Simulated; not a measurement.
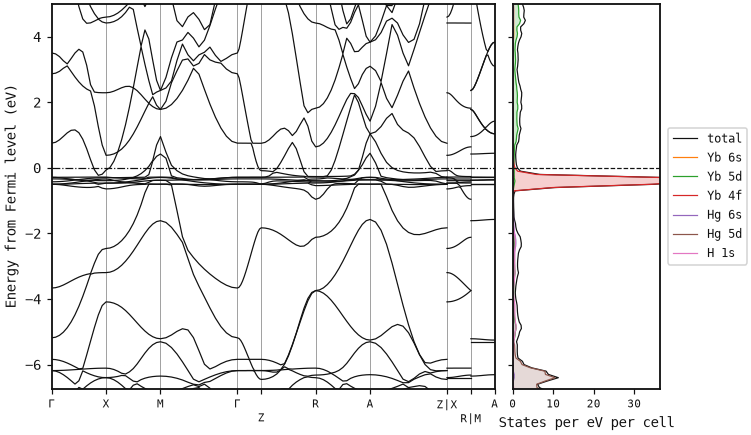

Band structure and density of states. Energies are counted from the Fermi level. The partial curves are projected on Löwdin-orthogonalised atomic shells.

Question: Which Bravais lattice do the labels of the path belong to?

Answer: A primitive tetragonal lattice: the path Γ–X–M–Γ–Z–R–A–Z|X–R|M–A runs through the special points of its Brillouin zone.

System: YbHgH2, space group P4/mmm, 4 atoms in the cell.

```xyz
4
Lattice="3.0611 0.0000 0.0000 0.0000 3.0611 0.0000 0.0000 0.0000 6.9742" Properties=species:S:1:pos:R:3 pbc="T T T"
Yb    0.0000    0.0000    0.0000
Hg    0.0000    0.0000    3.4871
H     1.5306    1.5306    1.0545
H     1.5306    1.5306    5.9197
```

Level of theory: DFT PBE, scalar-relativistic, plane waves, PAW, no spin polarisation, 16×16×8 k mesh, Gaussian smearing of 0.1 eV.

Question: Is there a gap at the Fermi level?

Answer: A metal: 3 bands cross the Fermi level along this path.

Question: Are there flat bands near the Fermi level?

Answer: 4 bands within 1.5 eV of the Fermi level are narrower than 0.3 eV along the path; they lie between −0.6 and −0.3 eV and signal localised states.

The structure is an invented one, so it need not be a known or stable phase. Spin-orbit coupling is left out, which matters for Hg and Yb.

The PBE single point behind this (4 atoms in its input) took 79 s of wall time on one thread of Arm Neoverse V1, with a peak memory of 0.78 GiB. Launch command: `dft run input.yaml --threads 1 --pin off --max-ram 2560MiB --backend cpu --events-out ev --progress --plain --runs-dir out`. The host was shared, so the time is rough. The program was a development build.
